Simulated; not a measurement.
# MoPb: single points about a listed cell

Aim: see how energy, forces, stress and gap of MoPb answer to further strains and shifts, distortions that keep the symmetry. Nothing is relaxed unless a step says so.

Program: an electronic-structure code. Level of theory: DFT PBEsol, scalar-relativistic, plane waves, PAW. These are calculated values, not measurements.

### Step 1. The system as given

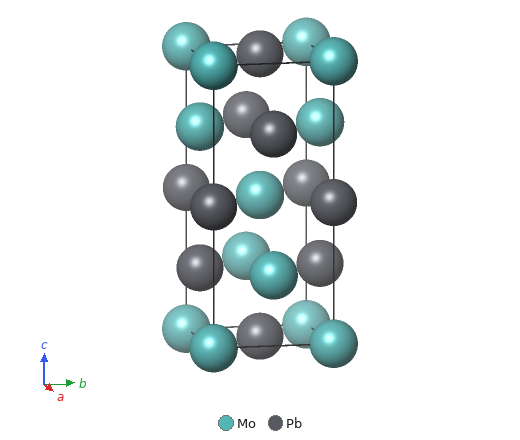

The starting structure, seen slightly off an axis (molybdenum teal, lead dark grey). Atoms on the faces are drawn again on the opposite ones. The cell drawn here is the conventional one.

As a file:

```xyz
4
Lattice="-2.0646 2.0646 4.7980 2.0646 -2.0646 4.7980 2.0646 2.0646 -4.7980" Properties=species:S:1:pos:R:3 pbc="T T T"
Mo    0.0000    2.0646    2.3990
Mo    0.0000    0.0000    0.0000
Pb    2.0646    0.0000    2.3990
Pb    0.0000    0.0000    4.7980
```

The structure comes from the Materials Project (structure only).

### Step 2. A distortion that keeps the symmetry

What differs from the listed cell: strain xx, yy, zz, yz, xz, xy = -2.4, -2.4, +3.6, +0.0, +0.0, +0.0 %.

input.yaml

```yaml
crystal:
  lattice:
    - [-2.0155080069, 2.0155080069, 4.9718701938]
    - [2.0155080069, -2.0155080069, 4.9718701938]
    - [2.0155080069, 2.0155080069, -4.9718701938]
  atoms:
    - { symbol: Mo, position: [0.75, 0.25, 0.5] }
    - { symbol: Mo, position: [0.0, 0.0, 0.0] }
    - { symbol: Pb, position: [0.25, 0.75, 0.5] }
    - { symbol: Pb, position: [0.5, 0.5, 0.0] }
basis:
  ecutwfc: 420
kpoints:
  mp_grid: { grid: [14, 14, 14] }
hamiltonian:
  xc: pbesol
scf:
  occupations: { method: gaussian, width: 0.1 }
output:
  forces: true
  stress: true
  eigenvalues: true
```

Run with:

```
> dft run input.yaml --threads 1 --pin off --max-ram 1331MiB --backend cpu --events-out ev --progress --plain --runs-dir out
```

Output:

```text
Warning: RAYON_NUM_THREADS=1 ignored (pool sized by the plan → 1); use --threads N
basis.fft_grid_basis auto: the FFT boxes are laid along the combinations [[1, 0, 1], [0, 1, 1], [0, 0, 1]] of the cell's own vectors, 4.031, 4.031 and 5.731 Å long. The dense box has 27×27×40 points. Along the cell's own vectors, as sized, it would have 40×40×40, 2.19 times as many. Of the 16 symmetry operations that the crystal satisfies within crystal.symmetry.tolerance (time reversal apart; of a slab, those that keep its plane) the dense box along the cell's own vectors carries 16, and the one as laid loses 14 of those. basis.fft_grid_basis: typed keeps the cell's own vectors: state it where this run's energies or levels are differenced outside the engine with another run's, or held beside a run that keeps those vectors.
Engine: dft, x86_64-unknown-linux-gnu
Pseudopotentials: kind: paw
Pseudopotential: Mo, paw, valence charge 14, recommended cutoff 420 eV (normal), Mo.paw
Pseudopotential: Pb, paw, valence charge 14, recommended cutoff 420 eV (normal), Pb.paw
Functional definition: PBEsol
  exchange = pbesol_x
  correlation = pbesol_c
Crystal: 4 atoms, lattice volume = 80.788 Å³
Basis set: ecut = 420 eV, 1621 PW (Γ), FFT grids on a1+a3, a2+a3, a3, exchange–correlation on 54×54×80 points (8 copies of the dense FFT grid, shifted against one another)
Bands: 34, of which v1, the nominal top of the filled ones, is band 28 counted from 1 (27 counted from 0)
Symmetry: 16 space group operations
Space group: I41/amd (ITA 141), of the structure as read, at distance tolerance 4.3e-5 Å
k-points: 244 of 2744
Non-local potential: Mo, projectors of the file, l = 0: 3, l = 1: 2, l = 2: 2, l = 3: 1
Non-local potential: Pb, projectors of the file, l = 0: 2, l = 1: 2, l = 2: 2, l = 3: 2
PAW form: soft (Blöchl's): semilocal exchange-correlation on the pseudo side does not see the compensation charge
PAW frozen core: Mo, regenerated for the run's functional, and the local potential with it (the file was generated under x = pbe(κ = 0.804, μ = 0.2195149727645171), c = pbe(β = 0.06672455060314922))
PAW frozen core: Pb, regenerated for the run's functional, and the local potential with it (the file was generated under x = pbe(κ = 0.804, μ = 0.2195149727645171), c = pbe(β = 0.06672455060314922))
PAW one-centre angular grid: Mo, 590 points (default); XC on 64 Gauss nodes
PAW one-centre angular grid: Pb, 590 points (default); XC on 64 Gauss nodes
Initial density: superposition of atomic densities (neutral atoms: chi_scale 0, normalization atom), corrected by the library's trained network
Initial wavefunctions: pseudopotential atomic-orbital guess
Functional: x = pbesol(κ = 0.804, μ = 0.12345679012345678), c = pbesol(β = 0.046)
SCF iter   1: F=—  HF=-33300.982051 eV  |F-HF|=—  |Δ(HF+E_count)|=         —  Δρ=7.50e-3  dr2=3.04e-2  ethr=1.77e-3  ⟨swp⟩=6.8  Hψ=35039  notcnv=0
preconditioner: auto → Kerker (q_TF=auto, 2.567 Å⁻¹)  [metal: Δε(μ)=0.001 eV  Ē_g=11.823 eV  σ=0.100 eV  W_gap=0.01  n_scr=32 (ndim 8)  ℏωp=26.1 eV  f_vac=0.000  D(μ)=3.93/eV (n_scr^D=32)]
SCF iter   2: F=—  HF=-33300.976306 eV  |F-HF|=—  |Δ(HF+E_count)|=   5.74e-3  Δρ=3.52e-3  dr2=6.39e-3  ethr=5.42e-5  ⟨swp⟩=2.5  Hψ=15875  notcnv=0
SCF iter   3: F=—  HF=-33300.974752 eV  |F-HF|=—  |Δ(HF+E_count)|=   1.55e-3  Δρ=5.53e-4  dr2=1.57e-4  ethr=1.14e-5  ⟨swp⟩=2.2  Hψ=13418  notcnv=0
SCF iter   4: F=—  HF=-33300.974763 eV  |F-HF|=—  |Δ(HF+E_count)|=   1.15e-5  Δρ=1.32e-4  dr2=9.94e-6  ethr=2.80e-7  ⟨swp⟩=2.6  Hψ=12623  notcnv=0
SCF iter   5: F=—  HF=-33300.974755 eV  |F-HF|=—  |Δ(HF+E_count)|=   7.58e-6  Δρ=1.87e-5  dr2=2.34e-7  ethr=1.78e-8  ⟨swp⟩=1.3  Hψ=8541  notcnv=0
SCF iter   6: F=-33300.974756 eV  HF=-33300.974756 eV  |F-HF|=5.72e-9  |Δ(HF+E_count)|=   6.60e-8  Δρ=4.56e-6  dr2=1.45e-8  ethr=1.79e-10  ⟨swp⟩=8.5  Hψ=39933  notcnv=0
SCF 1 converged in 6 iterations: F = -33300.974756 eV  dr2 = 1.45e-8
SCF converged after 6 iterations
Free energy (F): -33300.974756 eV
Harris-Foulkes:  -33300.974756 eV  (|F-HF|=5.72e-9)
Internal energy: -33300.954580 eV  (E = F + TS)
E sigma→0 (E₀):  -33300.964668 eV
Entropy (-TS):   -0.020176 eV (-5.044 meV/atom)
Fermi energy:    16.613430 eV
--- Per-component energies (eV) ---
  E_band       = -143.560177
  E_kinetic    = 1467.609246
  E_local      = -3452.306182  (includes V_loc(G=0)·N_el)
  E_nonlocal   = 998.926125
  E_hartree    = 1269.961819
  E_xc         = -799.550821
  E_vxc        = -718.888311  (∫ρ·V_xc dr)
  E_paw        = -26810.085844  (= ΣΔE_a)
  E_vpaw       = -978.827301  (= ΣTr[D̂ρ^β])
  E_aug_tail   = 0.000159  (compensation charges beyond the density's cutoff)
  E_ewald      = -5976.051914
  E_core_change = 0.542832  (= ΣΔE_core)
  E_smearing   = -0.020176  (= −TS)
  E_closure    = 0.000000  (closes the sum)
  Σ components = -33300.974756   (vs F -33300.974756, Δ=0.00e0)
--- Forces (eV/Å), atoms counted from 1 ---
  atom   1  Mo     0.00000000     0.00000000     0.00000000
  atom   2  Mo     0.00000000     0.00000000     0.00000000
  atom   3  Pb     0.00000000     0.00000000     0.00000000
  atom   4  Pb    -0.00000000     0.00000000     0.00000000
  max |Σ_I F_I| component: 8.33e-17 eV/Å
--- Stress (GPa, compression-positive) ---
       -2.458374       0.000000      -0.000000
        0.000000      -2.458374      -0.000000
       -0.000000      -0.000000      -6.393740
  P = ⅓ Tr σ = -3.7702 GPa (-37.702 kbar)
--- Band table (eV; the first three rows and the last of 244) ---
  k-point 0: bands = ["-44.2264", "-44.1940", "-18.4080", "-18.4080", "-18.3596", "-18.3596", "-18.3494", "-18.1090", "-0.4808", "-0.4662", "-0.4366", "-0.4366", "-0.3640", "-0.3115", "-0.3071", "-0.2994", "-0.1668", "-0.1668", "4.5170", "9.1065", "12.7241", "14.7295", "14.9262", "14.9262", "15.0599", "15.6370", "15.6370", "16.0465", "16.2193", "17.0369", "18.0230", "18.9459", "18.9459", "20.0182"]
  k-point 1: bands = ["-44.2259", "-44.1944", "-18.4094", "-18.4091", "-18.3731", "-18.3622", "-18.3342", "-18.1108", "-0.4976", "-0.4550", "-0.4364", "-0.4115", "-0.3573", "-0.3230", "-0.2960", "-0.2946", "-0.1672", "-0.1601", "4.6200", "9.1521", "12.6410", "14.4052", "14.5579", "15.0297", "15.1179", "15.1783", "15.8625", "16.0214", "16.3570", "17.0822", "17.5097", "18.9277", "19.5866", "19.7151"]
  k-point 2: bands = ["-44.2245", "-44.1954", "-18.4131", "-18.4117", "-18.3889", "-18.3690", "-18.3134", "-18.1161", "-0.5232", "-0.4348", "-0.4230", "-0.3686", "-0.3548", "-0.3405", "-0.2833", "-0.2670", "-0.1682", "-0.1463", "4.9178", "9.2416", "12.4810", "13.7742", "14.0108", "14.2420", "14.9690", "15.3890", "15.9364", "16.3040", "16.4143", "17.2427", "17.2591", "18.7803", "19.3065", "19.6671"]
  k-point 243: bands = ["-44.2102", "-44.2102", "-18.4306", "-18.4306", "-18.3365", "-18.3365", "-18.2307", "-18.2307", "-0.5720", "-0.5720", "-0.5448", "-0.5448", "-0.3831", "-0.3831", "-0.1811", "-0.1811", "-0.0242", "-0.0242", "6.1298", "6.1298", "14.0304", "14.0304", "14.9259", "14.9259", "15.8532", "15.8532", "16.4874", "16.4874", "16.5014", "16.5014", "17.9092", "17.9092", "19.7494", "19.7494"]
```

Run time: 27 s. Hardware: 1 thread of an x86-64 CPU, shared host; peak memory 0.75 GiB.

### Step 3. A distortion that keeps the symmetry

What differs from the listed cell: strain xx, yy, zz, yz, xz, xy = -3.2, -3.2, -1.7, +0.0, +0.0, +0.0 %.

input.yaml: that of step 2 with these lines changed.

```diff
@@ -2,5 +2,5 @@
   lattice:
-    - [-2.0155080069, 2.0155080069, 4.9718701938]
-    - [2.0155080069, -2.0155080069, 4.9718701938]
-    - [2.0155080069, 2.0155080069, -4.9718701938]
+    - [-1.9985373072, 1.9985373072, 4.7165211128]
+    - [1.9985373072, -1.9985373072, 4.7165211128]
+    - [1.9985373072, 1.9985373072, -4.7165211128]
   atoms:
@@ -22 +22,2 @@
   eigenvalues: true
+  populations: true
```

Run with:

```
> dft run input.yaml --threads 1 --pin off --max-ram 1331MiB --backend cpu --events-out ev --progress --plain --runs-dir out
```

Output:

```text
Warning: RAYON_NUM_THREADS=1 ignored (pool sized by the plan → 1); use --threads N
[... 7 set-up lines as earlier in the session ...]
Crystal: 4 atoms, lattice volume = 75.354 Å³
Basis set: ecut = 420 eV, 1459 PW (Γ), exchange–correlation on 80×80×80 points (8 copies of the dense FFT grid, shifted against one another)
Bands: 34, of which v1, the nominal top of the filled ones, is band 28 counted from 1 (27 counted from 0)
[... 1 set-up line as earlier in the session ...]
Space group: I41/amd (ITA 141), of the structure as read, at distance tolerance 4.2e-5 Å
k-points: 244 of 2744
[... 10 set-up lines as earlier in the session ...]
SCF iter   1: F=—  HF=-33301.031189 eV  |F-HF|=—  |Δ(HF+E_count)|=         —  Δρ=7.37e-3  dr2=2.85e-2  ethr=1.77e-3  ⟨swp⟩=7.0  Hψ=36007  notcnv=0
preconditioner: auto → Kerker (q_TF=auto, 2.597 Å⁻¹)  [metal: Δε(μ)=0.001 eV  Ē_g=12.172 eV  σ=0.100 eV  W_gap=0.01  n_scr=30 (ndim 8)  ℏωp=27.1 eV  f_vac=0.000  D(μ)=4.01/eV (n_scr^D=32)]
SCF iter   2: F=—  HF=-33301.024732 eV  |F-HF|=—  |Δ(HF+E_count)|=   6.46e-3  Δρ=3.40e-3  dr2=6.06e-3  ethr=5.09e-5  ⟨swp⟩=2.5  Hψ=15439  notcnv=0
SCF iter   3: F=—  HF=-33301.023012 eV  |F-HF|=—  |Δ(HF+E_count)|=   1.72e-3  Δρ=5.05e-4  dr2=1.20e-4  ethr=1.08e-5  ⟨swp⟩=2.0  Hψ=12991  notcnv=0
SCF iter   4: F=—  HF=-33301.023027 eV  |F-HF|=—  |Δ(HF+E_count)|=   1.48e-5  Δρ=1.24e-4  dr2=7.34e-6  ethr=2.15e-7  ⟨swp⟩=2.0  Hψ=12334  notcnv=0
SCF iter   5: F=—  HF=-33301.023026 eV  |F-HF|=—  |Δ(HF+E_count)|=   3.68e-7  Δρ=1.81e-5  dr2=2.17e-7  ethr=1.31e-8  ⟨swp⟩=1.8  Hψ=8712  notcnv=0
SCF iter   6: F=-33301.023026 eV  HF=-33301.023026 eV  |F-HF|=4.01e-9  |Δ(HF+E_count)|=   4.33e-8  Δρ=4.22e-6  dr2=1.10e-8  ethr=1.79e-10  ⟨swp⟩=9.2  Hψ=40584  notcnv=0
SCF 1 converged in 6 iterations: F = -33301.023026 eV  dr2 = 1.10e-8
SCF converged after 6 iterations
Free energy (F): -33301.023026 eV
Harris-Foulkes:  -33301.023026 eV  (|F-HF|=4.01e-9)
Internal energy: -33301.002349 eV  (E = F + TS)
E sigma→0 (E₀):  -33301.012687 eV
Entropy (-TS):   -0.020678 eV (-5.169 meV/atom)
Fermi energy:    18.150798 eV
--- Per-component energies (eV) ---
  E_band       = -66.640309
  E_kinetic    = 1475.548138
  E_local      = -3244.413521  (includes V_loc(G=0)·N_el)
  E_nonlocal   = 999.509071
  E_hartree    = 1203.359360
  E_xc         = -802.571039
  E_vxc        = -722.944547  (∫ρ·V_xc dr)
  E_paw        = -26811.498789  (= ΣΔE_a)
  E_vpaw       = -981.059688  (= ΣTr[D̂ρ^β])
  E_aug_tail   = 0.000158  (compensation charges beyond the density's cutoff)
  E_ewald      = -6121.478560
  E_core_change = 0.542832  (= ΣΔE_core)
  E_smearing   = -0.020678  (= −TS)
  E_closure    = 0.000000  (closes the sum)
  Σ components = -33301.023026   (vs F -33301.023026, Δ=0.00e0)
--- Forces (eV/Å), atoms counted from 1 ---
  atom   1  Mo     0.00000000     0.00000000     0.00000000
  atom   2  Mo    -0.00000000    -0.00000000    -0.00000000
  atom   3  Pb    -0.00000000     0.00000000    -0.00000000
  atom   4  Pb     0.00000000     0.00000000     0.00000000
  max |Σ_I F_I| component: 8.33e-17 eV/Å
--- Stress (GPa, compression-positive) ---
        6.752690      -0.000000       0.000000
       -0.000000       6.752690      -0.000000
        0.000000      -0.000000       2.363931
  P = ⅓ Tr σ = 5.2898 GPa (52.898 kbar)
--- Band table (eV; the first three rows and the last of 244) ---
  k-point 0: bands = ["-42.6769", "-42.6252", "-16.8871", "-16.8741", "-16.8741", "-16.7992", "-16.7992", "-16.5562", "0.7777", "0.8220", "0.8222", "0.8222", "0.9345", "1.0221", "1.0483", "1.0650", "1.1907", "1.1907", "5.4218", "10.7377", "14.0331", "16.0434", "16.0496", "16.0496", "16.5280", "16.9221", "16.9221", "17.4075", "17.8307", "18.6719", "19.5302", "20.5738", "20.5738", "21.9682"]
  k-point 1: bands = ["-42.6762", "-42.6257", "-16.8906", "-16.8764", "-16.8752", "-16.8026", "-16.7934", "-16.5579", "0.7569", "0.8224", "0.8304", "0.8592", "0.9407", "1.0292", "1.0350", "1.0687", "1.1915", "1.2025", "5.5307", "10.7760", "13.9220", "15.6251", "15.6874", "16.3947", "16.4272", "16.5019", "17.1791", "17.3911", "17.9612", "18.7171", "18.9973", "20.5695", "21.4806", "21.4925"]
  k-point 2: bands = ["-42.6740", "-42.6274", "-16.8990", "-16.8828", "-16.8775", "-16.8114", "-16.7781", "-16.5633", "0.7270", "0.8241", "0.8707", "0.9120", "0.9557", "0.9814", "1.0692", "1.0776", "1.1938", "1.2236", "5.8458", "10.8335", "13.7087", "14.9226", "15.2147", "15.5493", "16.4473", "16.6194", "17.3333", "17.7967", "17.9282", "18.7034", "18.9005", "20.4441", "21.1785", "21.5484"]
  k-point 243: bands = ["-42.6511", "-42.6511", "-16.9080", "-16.9080", "-16.7642", "-16.7642", "-16.7243", "-16.7243", "0.6453", "0.6453", "0.7060", "0.7060", "0.9428", "0.9428", "1.1904", "1.1904", "1.3790", "1.3790", "7.2628", "7.2628", "15.2861", "15.2861", "16.0947", "16.0947", "17.0507", "17.0507", "17.9538", "17.9538", "18.2601", "18.2601", "19.5549", "19.5549", "21.4711", "21.4711"]
--- Löwdin populations: 4 sites ---
  site symbol       q [e]
     0     Mo     13.9283
     1     Mo     13.9283
     2     Pb     13.9554
     3     Pb     13.9554
  spilling = 0.004153 (of n_electrons = 56.000000)
```

Run time: 33 s. Hardware: 1 thread of an x86-64 CPU, shared host; peak memory 0.73 GiB.

Site by site:

```csv
atom,Löwdin electrons
Mo1,13.93
Mo2,13.93
Pb3,13.96
Pb4,13.96
```

The Löwdin counts miss 0.23 of the 56 electrons, which the atomic orbitals do not span, so they are no charges.

### Step 4. A distortion of lower symmetry

Against the listed cell: strain xx, yy, zz, yz, xz, xy = +4.4, +0.8, +2.1, +0.0, +0.0, +0.0 %; atoms moved by 0.25 Å root mean square, at most 0.41 Å.

input.yaml

```yaml
crystal:
  lattice:
    - [-2.1556917667, 2.0803146081, 4.8970695142]
    - [2.1556917667, -2.0803146081, 4.8970695142]
    - [2.1556917667, 2.0803146081, -4.8970695142]
  atoms:
    - { symbol: Mo, position: [0.7522391169, 0.2522391169, 0.5] }
    - { symbol: Mo, position: [0.0278375473, 0.0278375473, 0.0] }
    - { symbol: Pb, position: [0.2077339227, 0.7077339227, 0.5] }
    - { symbol: Pb, position: [0.5121894131, 0.5121894131, 0.0] }
basis:
  ecutwfc: 420
kpoints:
  mp_grid: { grid: [12, 12, 12] }
hamiltonian:
  xc: pbesol
scf:
  occupations: { method: gaussian, width: 0.1 }
output:
  forces: true
  stress: true
  eigenvalues: true
```

Run with:

```
> dft run input.yaml --threads 1 --pin off --max-ram 1331MiB --backend cpu --events-out ev --progress --plain --runs-dir out
```

Output:

```text
Warning: RAYON_NUM_THREADS=1 ignored (pool sized by the plan → 1); use --threads N
[... 7 set-up lines as earlier in the session ...]
Crystal: 4 atoms, lattice volume = 87.844 Å³
Basis set: ecut = 420 eV, 1701 PW (Γ), exchange–correlation on 80×80×80 points (8 copies of the dense FFT grid, shifted against one another)
Bands: 34, of which v1, the nominal top of the filled ones, is band 28 counted from 1 (27 counted from 0)
Symmetry: 4 space group operations
Space group: Imm2 (ITA 44), of the structure as read, at distance tolerance 4.4e-5 Å
k-points: 280 of 1728 (time reversal used)
[... 10 set-up lines as earlier in the session ...]
SCF iter   1: F=—  HF=-33299.809052 eV  |F-HF|=—  |Δ(HF+E_count)|=         —  Δρ=8.79e-3  dr2=6.20e-2  ethr=1.77e-3  ⟨swp⟩=6.6  Hψ=39224  notcnv=0
preconditioner: auto → Kerker (q_TF=auto, 2.531 Å⁻¹)  [metal: Δε(μ)=0.001 eV  Ē_g=11.637 eV  σ=0.100 eV  W_gap=0.00  n_scr=30 (ndim 8)  ℏωp=25.1 eV  f_vac=0.000  D(μ)=4.13/eV (n_scr^D=34)]
SCF iter   2: F=—  HF=-33299.800444 eV  |F-HF|=—  |Δ(HF+E_count)|=   8.61e-3  Δρ=4.45e-3  dr2=1.61e-2  ethr=1.11e-4  ⟨swp⟩=1.5  Hψ=12151  notcnv=0
SCF iter   3: F=—  HF=-33299.797482 eV  |F-HF|=—  |Δ(HF+E_count)|=   2.96e-3  Δρ=5.91e-4  dr2=3.20e-4  ethr=2.88e-5  ⟨swp⟩=2.2  Hψ=12466  notcnv=0
SCF iter   4: F=—  HF=-33299.797461 eV  |F-HF|=—  |Δ(HF+E_count)|=   2.09e-5  Δρ=1.57e-4  dr2=3.46e-5  ethr=5.71e-7  ⟨swp⟩=2.1  Hψ=14487  notcnv=0
SCF iter   5: F=—  HF=-33299.797456 eV  |F-HF|=—  |Δ(HF+E_count)|=   4.84e-6  Δρ=5.10e-5  dr2=3.19e-6  ethr=6.18e-8  ⟨swp⟩=2.1  Hψ=12115  notcnv=0
SCF iter   6: F=—  HF=-33299.797456 eV  |F-HF|=—  |Δ(HF+E_count)|=   4.59e-7  Δρ=1.72e-5  dr2=3.53e-7  ethr=5.70e-9  ⟨swp⟩=2.0  Hψ=12306  notcnv=0
SCF iter   7: F=-33299.797456 eV  HF=-33299.797456 eV  |F-HF|=7.18e-9  |Δ(HF+E_count)|=   7.18e-8  Δρ=3.66e-6  dr2=1.62e-8  ethr=1.79e-10  ⟨swp⟩=8.4  Hψ=45358  notcnv=0
SCF 1 converged in 7 iterations: F = -33299.797456 eV  dr2 = 1.62e-8
SCF converged after 7 iterations
Free energy (F): -33299.797456 eV
Harris-Foulkes:  -33299.797456 eV  (|F-HF|=7.18e-9)
Internal energy: -33299.775835 eV  (E = F + TS)
E sigma→0 (E₀):  -33299.786645 eV
Entropy (-TS):   -0.021621 eV (-5.405 meV/atom)
Fermi energy:    15.020214 eV
--- Per-component energies (eV) ---
  E_band       = -234.572344
  E_kinetic    = 1463.411087
  E_local      = -3890.814848  (includes V_loc(G=0)·N_el)
  E_nonlocal   = 999.050336
  E_hartree    = 1443.883098
  E_xc         = -797.355931
  E_vxc        = -715.926527  (∫ρ·V_xc dr)
  E_paw        = -26809.618441  (= ΣΔE_a)
  E_vpaw       = -978.055469  (= ΣTr[D̂ρ^β])
  E_aug_tail   = 0.000186  (compensation charges beyond the density's cutoff)
  E_ewald      = -5708.874155
  E_core_change = 0.542832  (= ΣΔE_core)
  E_smearing   = -0.021621  (= −TS)
  E_closure    = 0.000000  (closes the sum)
  Σ components = -33299.797456   (vs F -33299.797456, Δ=0.00e0)
--- Forces (eV/Å), atoms counted from 1 ---
  atom   1  Mo    -0.00000000     0.00000000    -0.83685661
  atom   2  Mo    -0.00000000     0.00000000    -0.00131680
  atom   3  Pb     0.00000000     0.00000000     3.80927433
  atom   4  Pb    -0.00000000     0.00000000    -2.97112251
  max |Σ_I F_I| component: 2.16e-5 eV/Å
--- Stress (GPa, compression-positive) ---
       -6.775887      -0.000000      -0.000000
       -0.000000      -4.469773      -0.000000
       -0.000000      -0.000000      -6.441486
  P = ⅓ Tr σ = -5.8957 GPa (-58.957 kbar)
--- Band table (eV; the first three rows and the last of 280) ---
  k-point 0: bands = ["-45.9748", "-45.8579", "-20.1544", "-20.1367", "-20.0175", "-19.9819", "-19.9528", "-19.8961", "-2.5969", "-2.3532", "-2.2020", "-2.1634", "-2.0600", "-1.8927", "-1.8176", "-1.8051", "-1.7519", "-1.5290", "2.9458", "8.2619", "11.4994", "12.6583", "12.7576", "13.1728", "13.4397", "13.7481", "14.1701", "14.7090", "14.9637", "15.3448", "15.6611", "16.1137", "17.5201", "18.3226"]
  k-point 1: bands = ["-45.9746", "-45.8581", "-20.1568", "-20.1369", "-20.0182", "-19.9806", "-19.9538", "-19.8964", "-2.5895", "-2.3381", "-2.2011", "-2.1601", "-2.0660", "-1.8899", "-1.8124", "-1.7997", "-1.7571", "-1.5403", "3.0648", "8.2599", "11.3249", "12.3092", "12.8055", "12.9169", "13.4759", "13.7181", "14.2123", "14.4640", "15.1064", "15.2787", "15.5033", "16.7269", "17.2950", "18.2842"]
  k-point 2: bands = ["-45.9739", "-45.8585", "-20.1623", "-20.1380", "-20.0202", "-19.9765", "-19.9557", "-19.8976", "-2.5673", "-2.2976", "-2.2014", "-2.1551", "-2.0825", "-1.8798", "-1.8049", "-1.7915", "-1.7658", "-1.5703", "3.4065", "8.1493", "11.0842", "11.6982", "12.4556", "12.4921", "13.5476", "13.7121", "14.2765", "14.5993", "15.0198", "15.3123", "15.7639", "16.7848", "17.1429", "18.0018"]
  k-point 279: bands = ["-45.9733", "-45.8595", "-20.1615", "-20.0904", "-20.0332", "-19.9744", "-19.9443", "-19.9367", "-2.6299", "-2.3859", "-2.2387", "-2.1638", "-2.1446", "-1.8368", "-1.7856", "-1.7666", "-1.7193", "-1.4882", "3.6073", "6.3129", "12.2715", "12.4958", "12.7789", "12.9996", "13.7493", "14.4404", "14.4546", "14.6422", "14.9646", "15.5039", "15.5540", "16.5508", "17.1918", "17.7215"]
```

It took 62 s on 1 thread of an x86-64 CPU, shared host; peak memory 0.88 GiB.

[end of part 1 of 2]
